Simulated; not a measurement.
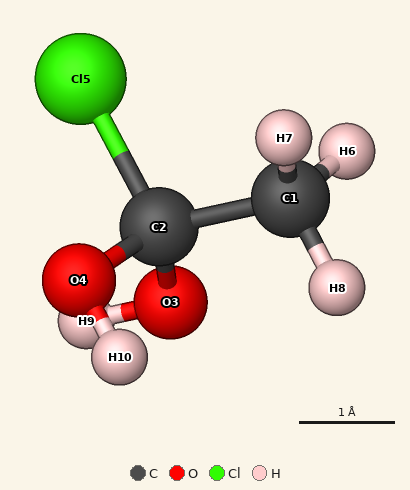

The structure (ball-and-stick view, seen at a tilt; atoms are numbered from 1 in the order of the input).

**Single-point calculation of C₂H₅ClO₂**

- system: C₂H₅ClO₂
- method: RKS PBE-d3bj/cc-pVTZ-DK

The geometry comes from this level: PBE0-D4/def2-TZVP. Figures and captions count atoms from 1; the log counts them from 0 in places.

Input:
```yaml
crystal:
  periodic: [false, false, false]
  atoms:
    - {symbol: C, position_ang: [-0.938885, 0.541063, -0.272006]}
    - {symbol: C, position_ang: [0.408755, 0.004630, 0.138553]}
    - {symbol: O, position_ang: [0.243321, -0.772968, 1.259609]}
    - {symbol: O, position_ang: [1.065886, -0.682950, -0.874995]}
    - {symbol: Cl, position_ang: [1.518985, 1.392874, 0.504866]}
    - {symbol: H, position_ang: [-1.377423, 1.120006, 0.538900]}
    - {symbol: H, position_ang: [-0.831867, 1.167736, -1.155092]}
    - {symbol: H, position_ang: [-1.600236, -0.300110, -0.497356]}
    - {symbol: H, position_ang: [1.109066, -1.118097, 1.507996]}
    - {symbol: H, position_ang: [0.485396, -1.403285, -1.147574]}
basis:
  gaussian: {orbitals: cc-pVTZ-DK}
hamiltonian: {xc: {name: PBE}, dispersion: d3bj}
output: {forces: true}
```

Run on 4 threads of Arm Neoverse V2, 23 GiB of memory available, shared host.

Run as:
```bash
dft run in.yaml --threads 4 --pin off --events-out ev --progress --plain --max-ram 10444MiB
```

Log:
```
Functional definition: PBE
  name "PBE"
  cite "Perdew, Burke & Ernzerhof, Phys. Rev. Lett. 77, 3865 (1996) doi:10.1103/PhysRevLett.77.3865"
  parent pbe
  parameter kappa = 0.804
  parameter beta = 0.06672455060314922
  exchange = pbe_x(kappa = kappa, mu = beta*pi^2/3)
  correlation = pbe_c(beta = beta)
1242 factors; their error is unknown
mean field evaluation 1: about -18793.8437 eV, gradient 8.1e1 eV
mean field evaluation 2: about -18769.0537 eV, gradient 1.3e2 eV
mean field evaluation 4: about -18805.4981 eV, gradient 8.9e0 eV
mean field evaluation 8: about -18805.6695 eV, gradient 2.5e-1 eV
mean field evaluation 16: about -18805.6315 eV, gradient 3.5e-4 eV
mean field -18805.63152747 eV, -691.0942117198 hartree, gradient 4.2e-5 eV, S^2 0.000000; 0 other end points of the search recorded, 0 dependent functions left out
the calculation of the forces begins
reference -18805.63156343 eV, -691.0942130413 hartree; 25, 25 occupied and 199, 199 virtual orbitals, 1242 factors
Total energy: -18805.83510669 eV, -691.1016931179 hartree
Relativity: scalar
Atom 0 at    -0.938885     0.541063    -0.272006 Å, force    -0.085466     0.048369     0.000827 eV/Å
Atom 1 at     0.408755     0.004630     0.138553 Å, force    -0.279579    -0.008276    -0.059826 eV/Å
Atom 2 at     0.243321    -0.772968     1.259609 Å, force    -0.621482    -0.177623     0.474934 eV/Å
Atom 3 at     1.065886    -0.682950    -0.874995 Å, force     0.684106     0.082323    -0.428135 eV/Å
Atom 4 at     1.518985     1.392874     0.504866 Å, force     0.387878     0.491419     0.095155 eV/Å
Atom 5 at    -1.377423     1.120006     0.538900 Å, force    -0.106187     0.124128     0.148402 eV/Å
Atom 6 at    -0.831867     1.167736    -1.155092 Å, force     0.012445     0.118351    -0.160702 eV/Å
Atom 7 at    -1.600236    -0.300110    -0.497356 Å, force    -0.134704    -0.157834    -0.048030 eV/Å
Atom 8 at     1.109066    -1.118097     1.507996 Å, force     0.451498    -0.164305     0.089056 eV/Å
Atom 9 at     0.485396    -1.403285    -1.147574 Å, force    -0.308509    -0.356553    -0.111682 eV/Å
Dipole moment:    -0.289234    -0.379218    -0.103954 e Å
```

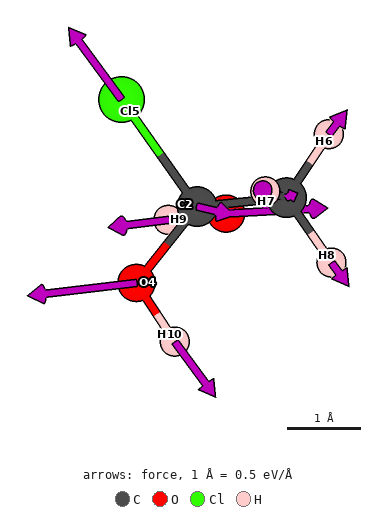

Forces on the atoms as pink arrows (ball-and-stick view, seen at a tilt; atoms are numbered from 1 in the order of the input). The largest act on O4 (0.81 eV/Å); O3 (0.80 eV/Å); Cl5 (0.63 eV/Å); H9 (0.49 eV/Å), among others. The geometry is not a stationary point of this energy.

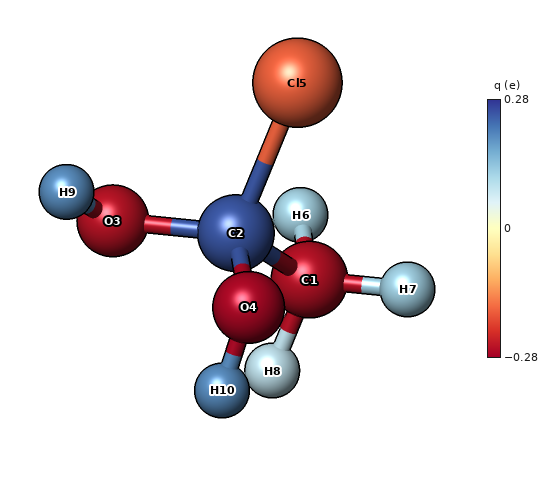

Mulliken charges, as the colour of each atom (ball-and-stick view, seen at a tilt; atoms are numbered from 1 in the order of the input; Mulliken charges depend strongly on the basis). By element: C −0.26 to +0.25, O −0.27 to −0.25, Cl −0.18 and H +0.09 to +0.20 e.

Results in brief:

- outcome: converged
- total energy: −18805.8351 eV
- mean-field energy: −18805.6316 eV
- dispersion energy: −0.2035 eV
- SCF solution under orbital rotations: stable
- largest force (length of the vector): 0.811 eV/Å
- dipole moment: 2.34 D
- wall time: 2 s (CPU time 7.2 s)
- peak memory: 0.28 GiB
